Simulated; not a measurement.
Run report: Cs₄H₄, geometry relaxation

The run: geometry relaxation of Cs₄H₄. Method and program: RKS PBE0-D4/def2-TZVP.

The geometry: GFN1-xTB start. Figures and captions count atoms from 1; the log counts them from 0 in places.

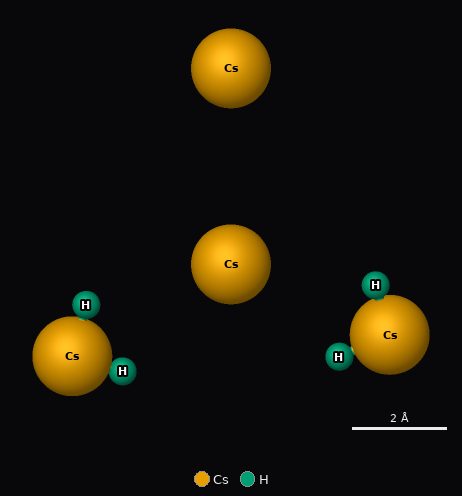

*The starting structure (ball-and-stick view, seen at a tilt). Sticks mark near contacts.*

Bond lengths as drawn: Cs–H 1.18 Å.

Input:
```yaml
crystal:
  periodic: [false, false, false]
  atoms:
    - {symbol: Cs, position_ang: [0.597090, -0.078560, 0.223660]}
    - {symbol: Cs, position_ang: [-2.131700, 1.255530, 2.701370]}
    - {symbol: Cs, position_ang: [4.720450, -0.621120, 1.768280]}
    - {symbol: Cs, position_ang: [-0.088330, -0.963350, -3.532990]}
    - {symbol: H, position_ang: [0.882640, -1.005120, -2.860900]}
    - {symbol: H, position_ang: [-0.980730, 1.018150, 2.824100]}
    - {symbol: H, position_ang: [-0.801920, -0.560550, -2.690750]}
    - {symbol: H, position_ang: [-2.197490, 0.955030, 1.567240]}
basis:
  gaussian: {orbitals: def2-TZVP}
hamiltonian: {xc: pbe0, dispersion: d4}
scf: {lower_state_search: "off"}
output: {orbitals: {seedname: orbitals}}
relax: {f_tol: 0.02, max_steps: 100}
```

Run as:
```bash
dft run in.yaml --threads 4 --pin off --events-out ev --progress --plain --max-ram 3916MiB
```

Output:
```
Functional definition: PBE0
  name "PBE0"
  cite "Adamo & Barone, J. Chem. Phys. 110, 6158 (1999) doi:10.1063/1.478522"
  cite "Perdew, Burke & Ernzerhof, Phys. Rev. Lett. 77, 3865 (1996) doi:10.1103/PhysRevLett.77.3865"
  parent pbe
  parameter a = 0.25
  parameter kappa = 0.804
  parameter beta = 0.06672455060314922
  exchange = (1 - a)*pbe_x(kappa = kappa, mu = beta*pi^2/3) + a*exact_x
  correlation = pbe_c(beta = beta)
these checks for a lower state are left out or cut short: stability, starts, cluster_reference, orbital_swaps, neighbouring_geometries, increment
1456 factors; integrals over basis functions are off by at most 3.6e-4 eV
mean field evaluation 1: about -2206.0303 eV, gradient 2.7e1 eV
mean field evaluation 2: about -2099.6957 eV, gradient 9.4e1 eV
mean field evaluation 4: about -2206.9446 eV, gradient 1.6e1 eV
mean field evaluation 8: about -2210.2100 eV, gradient 3.7e0 eV
mean field evaluation 16: about -2210.5947 eV, gradient 3.9e-2 eV
mean field evaluation 32: about -2210.4941 eV, gradient 2.5e0 eV
mean field -2210.60446873 eV, -81.2382158241 hartree, gradient 1.7e-6 eV, S^2 0.000000; 0 other end points of the search recorded, 0 dependent functions left out
the calculation of the forces begins
reference -2210.60451277 eV, -81.2382174428 hartree; 20, 20 occupied and 120, 120 virtual orbitals, 1456 factors
relax step   1: F+E_penalty+E_count = -2211.20195472 eV  Δ(F+E_penalty+E_count) = +0.000e0 eV  max|allowed force component| = 4.766e1 eV/Å  Δτ_max = 0.0000 Å  (80 SCF iters, accepted)
these checks for a lower state are left out or cut short: stability, starts, cluster_reference, orbital_swaps, neighbouring_geometries, increment
1456 factors; integrals over basis functions are off by at most 7.1e-4 eV
mean field -2235.42062725 eV, -82.1501928290 hartree, gradient 2.8e-6 eV, S^2 0.000000; 0 other end points of the search recorded, 0 dependent functions left out
[... from here on the field's lines of each further geometry are left out, up to the last ...]
relax step   2: F+E_penalty+E_count = -2235.90059490 eV  Δ(F+E_penalty+E_count) = -2.470e1 eV  max|allowed force component| = 1.987e1 eV/Å  Δτ_max = 0.1993 Å  (55 SCF iters, accepted)
relax step   3: F+E_penalty+E_count = -2245.37973488 eV  Δ(F+E_penalty+E_count) = -9.479e0 eV  max|allowed force component| = 1.001e1 eV/Å  Δτ_max = 0.1904 Å  (32 SCF iters, accepted)
relax step   4: F+E_penalty+E_count = -2250.85888492 eV  Δ(F+E_penalty+E_count) = -5.479e0 eV  max|allowed force component| = 4.259e0 eV/Å  Δτ_max = 0.1922 Å  (44 SCF iters, accepted)
relax step   5: F+E_penalty+E_count = -2253.36274043 eV  Δ(F+E_penalty+E_count) = -2.504e0 eV  max|allowed force component| = 1.532e0 eV/Å  Δτ_max = 0.1947 Å  (72 SCF iters, accepted)
relax step   6: F+E_penalty+E_count = -2254.19514096 eV  Δ(F+E_penalty+E_count) = -8.324e-1 eV  max|allowed force component| = 9.107e-1 eV/Å  Δτ_max = 0.1983 Å  (40 SCF iters, accepted)
relax step   7: F+E_penalty+E_count = -2254.66475992 eV  Δ(F+E_penalty+E_count) = -4.696e-1 eV  max|allowed force component| = 5.942e-1 eV/Å  Δτ_max = 0.1995 Å  (32 SCF iters, accepted)
relax step   8: F+E_penalty+E_count = -2255.09324209 eV  Δ(F+E_penalty+E_count) = -4.285e-1 eV  max|allowed force component| = 5.334e-1 eV/Å  Δτ_max = 0.2000 Å  (25 SCF iters, accepted)
relax step   9: F+E_penalty+E_count = -2255.50532756 eV  Δ(F+E_penalty+E_count) = -4.121e-1 eV  max|allowed force component| = 5.611e-1 eV/Å  Δτ_max = 0.1944 Å  (22 SCF iters, accepted)
relax step  10: F+E_penalty+E_count = -2255.86940792 eV  Δ(F+E_penalty+E_count) = -3.641e-1 eV  max|allowed force component| = 6.065e-1 eV/Å  Δτ_max = 0.2000 Å  (21 SCF iters, accepted)
relax step  11: F+E_penalty+E_count = -2256.18653093 eV  Δ(F+E_penalty+E_count) = -3.171e-1 eV  max|allowed force component| = 5.929e-1 eV/Å  Δτ_max = 0.1948 Å  (22 SCF iters, accepted)
relax step  12: F+E_penalty+E_count = -2256.47330825 eV  Δ(F+E_penalty+E_count) = -2.868e-1 eV  max|allowed force component| = 5.306e-1 eV/Å  Δτ_max = 0.1949 Å  (22 SCF iters, accepted)
relax step  13: F+E_penalty+E_count = -2256.75927414 eV  Δ(F+E_penalty+E_count) = -2.860e-1 eV  max|allowed force component| = 4.087e-1 eV/Å  Δτ_max = 0.2000 Å  (21 SCF iters, accepted)
relax step  14: F+E_penalty+E_count = -2256.98179928 eV  Δ(F+E_penalty+E_count) = -2.225e-1 eV  max|allowed force component| = 2.673e-1 eV/Å  Δτ_max = 0.2000 Å  (21 SCF iters, accepted)
relax step  15: F+E_penalty+E_count = -2257.17175689 eV  Δ(F+E_penalty+E_count) = -1.900e-1 eV  max|allowed force component| = 1.593e-1 eV/Å  Δτ_max = 0.1952 Å  (20 SCF iters, accepted)
relax step  16: F+E_penalty+E_count = -2257.26829914 eV  Δ(F+E_penalty+E_count) = -9.654e-2 eV  max|allowed force component| = 9.306e-2 eV/Å  Δτ_max = 0.1901 Å  (21 SCF iters, accepted)
relax step  17: F+E_penalty+E_count = -2257.32473393 eV  Δ(F+E_penalty+E_count) = -5.643e-2 eV  max|allowed force component| = 7.153e-2 eV/Å  Δτ_max = 0.1921 Å  (21 SCF iters, accepted)
relax step  18: F+E_penalty+E_count = -2257.33086152 eV  Δ(F+E_penalty+E_count) = -6.128e-3 eV  max|allowed force component| = 2.941e-2 eV/Å  Δτ_max = 0.0842 Å  (22 SCF iters, accepted)
the calculation of the forces begins
reference -2256.96483631 eV, -82.9419279087 hartree; 20, 20 occupied and 120, 120 virtual orbitals, 1456 factors
relax step  19: F+E_penalty+E_count = -2257.33143487 eV  Δ(F+E_penalty+E_count) = -5.734e-4 eV  max|allowed force component| = 2.351e-2 eV/Å  Δτ_max = 0.0260 Å  (21 SCF iters, accepted)
these checks for a lower state are left out or cut short: stability, starts, cluster_reference, orbital_swaps, neighbouring_geometries, increment
1456 factors; integrals over basis functions are off by at most 4.2e-4 eV
mean field -2256.96503319 eV, -82.9419351437 hartree, gradient 1.1e-6 eV, S^2 0.000000; 0 other end points of the search recorded, 0 dependent functions left out
the calculation of the forces begins
reference -2256.96509772 eV, -82.9419375155 hartree; 20, 20 occupied and 120, 120 virtual orbitals, 1456 factors
relax step  20: F+E_penalty+E_count = -2257.33163038 eV  Δ(F+E_penalty+E_count) = -1.955e-4 eV  max|allowed force component| = 1.366e-3 eV/Å  Δτ_max = 0.0084 Å  (21 SCF iters, accepted)
```

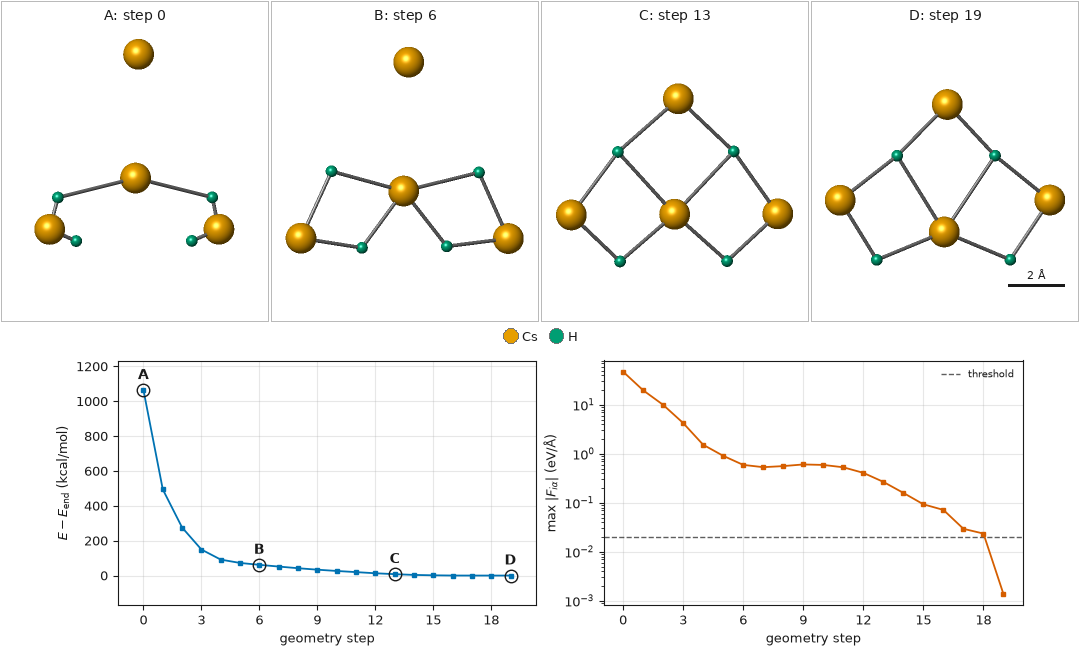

*Frames of the relaxation (ball-and-stick view, seen at a tilt) above the curves, on which the letters mark them (the first geometry is step 0 here and step 1 in the log).*

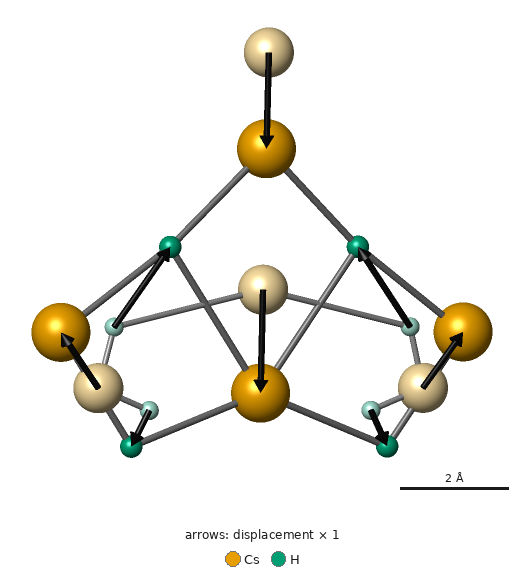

*Start (faint) and end (solid) with the displacements as black arrows, at true length (ball-and-stick view, seen at a tilt). The two geometries are laid on each other by the best rigid fit.*

Cs1 moves most after the best rigid fit: 1.93 Å. By element the largest moves are Cs 1.93 Å, H 1.89 Å. Distances before and after: Cs3–H5 6.025 → 2.717 Å, Cs2–H6 1.182 → 2.788 Å, Cs2–H8 1.175 → 2.649 Å, Cs1–H7 3.269 → 2.903 Å. New bonds form: Cs3–H5 (6.03 → 2.72 Å), Cs3–H6 (6.03 → 2.72 Å). Among the angles that change: H5–Cs1–H6 155.2° → 72.5°, Cs1–H6–Cs2 117.4° → 91.3°, H6–Cs2–H8 95.9° → 88.7°. The energy falls by 1063.8 kcal/mol in 19 geometry steps. Largest force component: 48 eV/Å at the start, 0.0014 eV/Å at the end. (Atoms are counted from 1 in the order of the input.)

```
Total energy: -2257.33169492 eV, -82.9554097138 hartree
Atom 0 at    -1.199530     0.154918    -0.449946 Å, force     0.000251    -0.000107    -0.000331 eV/Å
Atom 1 at    -1.410282     1.396918     3.806964 Å, force    -0.000511     0.000139     0.000080 eV/Å
Atom 2 at     3.046385    -0.398654     1.144971 Å, force    -0.000938     0.000080    -0.000448 eV/Å
Atom 3 at     1.131548    -1.357957    -3.913226 Å, force    -0.000816     0.000198     0.000234 eV/Å
Atom 4 at     1.935443    -0.815310    -1.299474 Å, force     0.000151     0.000044     0.000398 eV/Å
Atom 5 at     0.747443     0.463734     2.308364 Å, force    -0.000158    -0.000002    -0.000432 eV/Å
Atom 6 at    -1.319064    -0.603029    -3.249586 Å, force     0.000655     0.000177     0.000904 eV/Å
Atom 7 at    -2.931933     1.159389     1.651944 Å, force     0.001366    -0.000528    -0.000406 eV/Å
Dipole moment:     2.187665    -0.285785     0.821358 e Å
Checks for a lower state left out: stability, starts, cluster_reference, orbital_swaps, neighbouring_geometries, increment
```

Trajectory as extended XYZ (Å, eV, eV/Å), 13 of the 20 frames kept, from step=1 to step=20:
```
8
Properties=species:S:1:pos:R:3:forces:R:3 step=1 energy=-2211.20195
Cs    0.5971   -0.0786    0.2237    0.0969  -0.0060   0.0606
Cs   -2.1317    1.2555    2.7014  -33.0939  16.7720  32.1673
Cs    4.7204   -0.6211    1.7683    0.0471   0.0206   0.1137
Cs   -0.0883   -0.9634   -3.5330   -7.2690 -11.5599 -47.6646
H     0.8826   -1.0051   -2.8609   24.7574   0.0372  21.0945
H    -0.9807    1.0182    2.8241   31.5592  -7.4092   0.1342
H    -0.8019   -0.5605   -2.6907  -17.5324  11.4037  26.1055
H    -2.1975    0.9550    1.5672    1.4348  -9.2584 -32.0113
8
Properties=species:S:1:pos:R:3:forces:R:3 step=3 energy=-2245.37973
Cs    0.5886   -0.0776    0.2201   -0.5595   0.0745  -0.2062
Cs   -2.3940    1.3876    2.9532   -7.1659   3.5442   6.6514
Cs    4.7181   -0.6210    1.7667   -0.0854   0.0112  -0.0321
Cs   -0.1456   -1.0529   -3.9030   -1.7206  -2.3815 -10.0082
H     1.0518   -0.9988   -2.6949    4.9290   0.1372   4.6659
H    -0.7522    0.9593    2.8064    6.5582  -1.6465  -0.3555
H    -0.9056   -0.4803   -2.4903   -2.8991   2.2151   5.4996
H    -2.1611    0.8836    1.3418    0.9433  -1.9543  -6.2149
8
Properties=species:S:1:pos:R:3:forces:R:3 step=4 energy=-2250.85889
Cs    0.5488   -0.0722    0.2056   -0.7789   0.1034  -0.2884
Cs   -2.5294    1.4529    3.0730   -3.0740   1.5032   2.7918
Cs    4.7033   -0.6192    1.7608   -0.2059   0.0269  -0.0778
Cs   -0.1807   -1.0956   -4.0862   -0.7764  -1.0031  -4.2592
H     1.1699   -1.0005   -2.6010    2.5782  -0.0254   2.0917
H    -0.6047    0.9260    2.8118    3.2179  -0.7350   0.0869
H    -0.9661   -0.4342   -2.3759   -1.3605   1.0189   2.5070
H    -2.1411    0.8427    1.2118    0.3998  -0.8890  -2.8520
8
Properties=species:S:1:pos:R:3:forces:R:3 step=6 energy=-2254.19514
Cs    0.2924   -0.0242    0.1608   -0.4091   0.0641  -0.1162
Cs   -2.6573    1.5243    3.2208   -0.3191   0.1603   0.3052
Cs    4.5598   -0.6012    1.7036   -0.3434   0.0404  -0.1460
Cs   -0.2029   -1.1627   -4.3458   -0.0498  -0.0907  -0.3677
H     1.4848   -1.0314   -2.4454    0.8015  -0.0960   0.3340
H    -0.2443    0.8786    2.9468    0.9107  -0.1290   0.3083
H    -1.0798   -0.3595   -2.2042   -0.3545   0.1218   0.1373
H    -2.1528    0.7762    0.9634   -0.2362  -0.0710  -0.4550
8
Properties=species:S:1:pos:R:3:forces:R:3 step=7 energy=-2254.66476
Cs    0.1447   -0.0008    0.1198   -0.1141  -0.0136  -0.1454
Cs   -2.6470    1.5358    3.2709   -0.0179   0.0255   0.0765
Cs    4.4630   -0.5907    1.6595   -0.4324   0.0530  -0.1761
Cs   -0.1629   -1.1799   -4.3738    0.0481  -0.0087   0.0094
H     1.6664   -1.0631   -2.4055    0.5942  -0.0726   0.2424
H    -0.0700    0.8642    3.0429    0.5876  -0.0842   0.1954
H    -1.1618   -0.3418   -2.2099   -0.2947   0.0295  -0.1433
H    -2.2323    0.7763    0.8962   -0.3708   0.0711  -0.0590
8
Properties=species:S:1:pos:R:3:forces:R:3 step=9 energy=-2255.50533
Cs   -0.1181    0.0197   -0.0286   -0.1319   0.0043  -0.0954
Cs   -2.4389    1.5325    3.4415    0.1212  -0.0428  -0.0535
Cs    4.1455   -0.5527    1.5265   -0.5611   0.0721  -0.2164
Cs    0.1323   -1.2319   -4.3168    0.0347   0.0353   0.1591
H     1.9512   -1.0563   -2.1482    0.3801  -0.0093   0.2847
H     0.2622    0.7743    3.0096    0.4381  -0.0992   0.0187
H    -1.4381   -0.3387   -2.4024   -0.0319  -0.0739  -0.2874
H    -2.4961    0.8531    0.9184   -0.2492   0.1135   0.1903
8
Properties=species:S:1:pos:R:3:forces:R:3 step=11 energy=-2256.18653
Cs   -0.3098    0.0409   -0.1081   -0.1813   0.0205  -0.0799
Cs   -2.2481    1.5096    3.5241    0.1584  -0.0528  -0.0608
Cs    3.7833   -0.5096    1.3755   -0.5929   0.0773  -0.2270
Cs    0.3365   -1.2589   -4.2424    0.0536   0.0368   0.1805
H     2.1066   -1.0188   -1.8875    0.2616   0.0262   0.3145
H     0.5264    0.6870    2.9189    0.3584  -0.1126  -0.0952
H    -1.5266   -0.3662   -2.5649    0.0762  -0.0928  -0.2647
H    -2.6684    0.9158    0.9844   -0.1341   0.0973   0.2326
8
Properties=species:S:1:pos:R:3:forces:R:3 step=12 energy=-2256.47331
Cs   -0.3842    0.0500   -0.1382   -0.1972   0.0254  -0.0757
Cs   -2.1815    1.4976    3.5362    0.1847  -0.0402   0.0079
Cs    3.6029   -0.4863    1.3054   -0.5306   0.0706  -0.1982
Cs    0.3901   -1.2604   -4.2022    0.1315   0.0044   0.1287
H     2.1780   -1.0065   -1.7837    0.1704   0.0456   0.3074
H     0.6361    0.6504    2.8820    0.2944  -0.1122  -0.1490
H    -1.5252   -0.3863   -2.6334    0.0464  -0.0649  -0.1895
H    -2.7162    0.9415    1.0339   -0.0997   0.0713   0.1684
8
Properties=species:S:1:pos:R:3:forces:R:3 step=14 energy=-2256.98180
Cs   -0.6101    0.0790   -0.2243   -0.2049   0.0291  -0.0682
Cs   -1.8758    1.4370    3.5721    0.0962  -0.0059   0.0569
Cs    3.2481   -0.4370    1.1807   -0.2673   0.0453  -0.0648
Cs    0.6458   -1.2722   -4.0270    0.0958  -0.0156   0.0266
H     2.1769   -0.9467   -1.5669    0.0594   0.0462   0.2153
H     0.7644    0.5690    2.6978    0.1994  -0.0927  -0.1614
H    -1.5280   -0.4246   -2.7767    0.0725  -0.0664  -0.1751
H    -2.8212    0.9956    1.1442   -0.0512   0.0600   0.1706
8
Properties=species:S:1:pos:R:3:forces:R:3 step=15 energy=-2257.17176
Cs   -0.7923    0.1033   -0.2900   -0.1593   0.0162  -0.0758
Cs   -1.7414    1.4292    3.6541    0.1377  -0.0347  -0.0108
Cs    3.0868   -0.4070    1.1511    0.0713  -0.0071   0.0341
Cs    0.7903   -1.3008   -4.0060    0.1054  -0.0015   0.0855
H     2.1636   -0.9014   -1.4147   -0.0956   0.0079  -0.0535
H     0.8669    0.5043    2.5530   -0.1145   0.0199  -0.0235
H    -1.4891   -0.4766   -2.9314    0.0694  -0.0479  -0.1131
H    -2.8847    1.0490    1.2840   -0.0143   0.0471   0.1572
8
Properties=species:S:1:pos:R:3:forces:R:3 step=17 energy=-2257.32473
Cs   -1.1371    0.1462   -0.4259   -0.0348   0.0036  -0.0168
Cs   -1.4602    1.4015    3.7846    0.0145  -0.0033  -0.0009
Cs    3.0339   -0.3960    1.1441    0.0715  -0.0105   0.0224
Cs    1.0772   -1.3502   -3.9359    0.0135   0.0034   0.0246
H     2.0039   -0.8379   -1.3229   -0.0519   0.0009  -0.0409
H     0.7849    0.4732    2.3741   -0.0599   0.0121  -0.0066
H    -1.3617   -0.5830   -3.2092    0.0278  -0.0077  -0.0051
H    -2.9409    1.1463    1.5911    0.0192   0.0016   0.0234
8
Properties=species:S:1:pos:R:3:forces:R:3 step=18 energy=-2257.33086
Cs   -1.2146    0.1560   -0.4573    0.0204  -0.0016   0.0116
Cs   -1.4117    1.4019    3.8238    0.0022  -0.0087  -0.0294
Cs    3.0486   -0.4003    1.1405   -0.0265   0.0072   0.0036
Cs    1.1386   -1.3604   -3.9178   -0.0059   0.0035   0.0081
H     1.9285   -0.8138   -1.3005    0.0080  -0.0021  -0.0009
H     0.7373    0.4647    2.3051    0.0162  -0.0027   0.0036
H    -1.3094   -0.6052   -3.2471   -0.0037  -0.0034  -0.0157
H    -2.9173    1.1570    1.6532   -0.0105   0.0077   0.0191
8
Properties=species:S:1:pos:R:3:forces:R:3 step=20 energy=-2257.33163
Cs   -1.1995    0.1549   -0.4499    0.0003  -0.0001  -0.0003
Cs   -1.4103    1.3969    3.8070   -0.0005   0.0001   0.0001
Cs    3.0464   -0.3987    1.1450   -0.0009   0.0001  -0.0004
Cs    1.1315   -1.3580   -3.9132   -0.0008   0.0002   0.0002
H     1.9354   -0.8153   -1.2995    0.0002   0.0000   0.0004
H     0.7474    0.4637    2.3084   -0.0002   0.0000  -0.0004
H    -1.3191   -0.6030   -3.2496    0.0007   0.0002   0.0009
H    -2.9319    1.1594    1.6519    0.0014  -0.0005  -0.0004
```

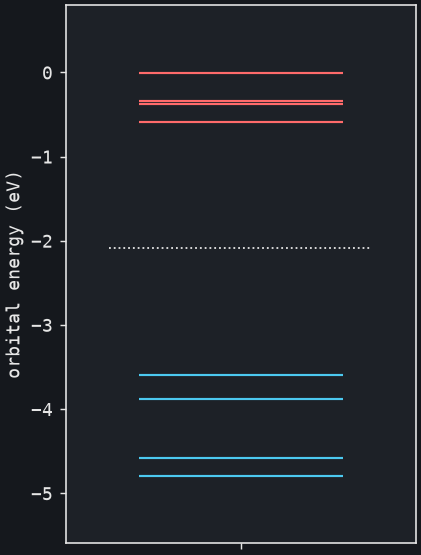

*Orbital energies near the frontier; the dotted line parts filled from empty levels, and levels within 0.02 eV of each other stand side by side.*

Highest filled −3.59 eV, lowest empty −0.58 eV, 3.01 eV apart.

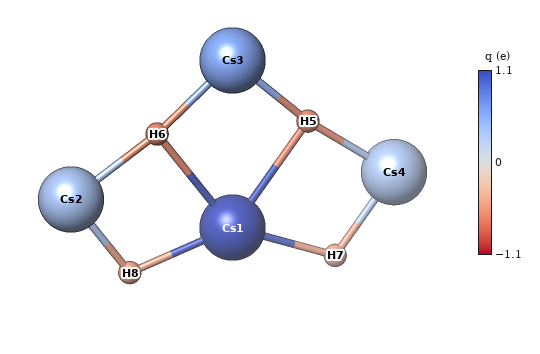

*Mulliken charges, as the colour of each atom (ball-and-stick view, seen at a tilt; atoms are numbered from 1 in the order of the input; Mulliken charges depend strongly on the basis).*

By element: Cs +0.33 to +1.09 and H −0.65 to −0.51 e.

Summary:

```tsv
quantity	value
outcome	converged
total energy	−2257.3317 eV
mean-field energy	−2256.9651 eV
dispersion energy	−0.3666 eV
HOMO	−3.59 eV
LUMO	−0.58 eV
largest force (length of the vector) at the end	0.002 eV/Å
dipole moment	11.31 D
hardware	4 threads of Arm Neoverse V1, 23 GiB of memory available, shared host
wall time	68 s (CPU time 4.3 min)
peak memory	0.36 GiB
```
